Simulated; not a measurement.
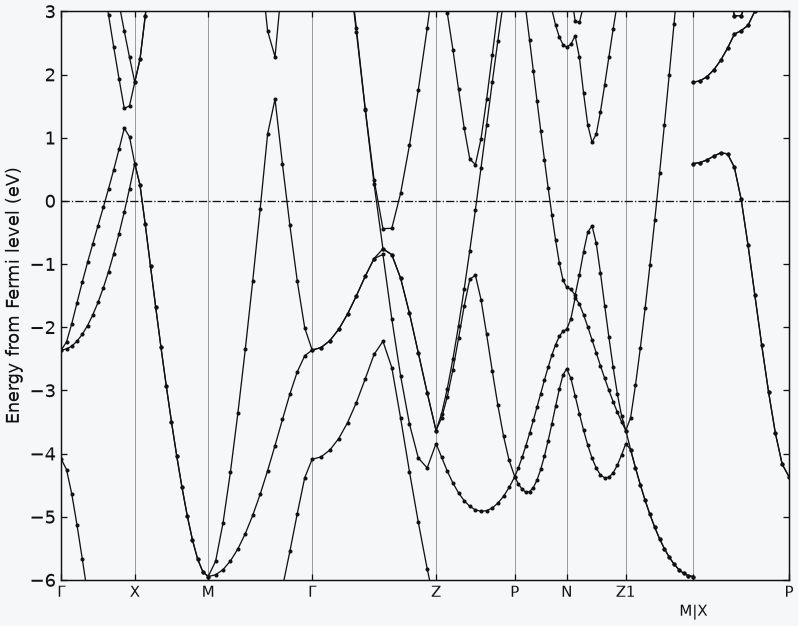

Band structure. Energies are counted from the Fermi level.

**What lattice type does the k path imply?**

A body-centred tetragonal lattice: the path Γ–X–M–Γ–Z–P–N–Z1–M|X–P runs through the special points of its Brillouin zone.

Calculation on Ge, space group I4_1/amd (No. 141), 2 atoms in the primitive cell; a = 5.149 Å, c = 2.795 Å (tetragonal axes).

Level of theory: PBEsol, built-in PAW, no spin polarisation, no spin-orbit coupling, 11×11×11 k mesh, 420 eV cutoff, Fermi-Dirac smearing of 0.05 eV.

**Metal, semiconductor or insulator?**

A metal: bands cross the Fermi level along this path.

The PAW data sets were made with another functional. This isn't the form of Ge at room conditions, which is diamond. Bands are joined in order of energy, so crossings between the computed points show as kinks or gaps. In reduced coordinates of the cell that was run, X is (0, 0, 0.5), M is (−0.5, 0.5, 0.5), Z is (0.324, 0.324, −0.324), P is (0.25, 0.25, 0.25), N is (0, 0.5, 0) and Z1 is (−0.324, 0.676, 0.324).

Cost: the PBEsol band structure behind this (2 atoms in its input) needed 3.5 s of wall time on 2 threads of Intel Xeon Platinum 8375C (Ice Lake), with a peak memory of 0.42 GiB. The host was shared with other jobs. The program was a development build.
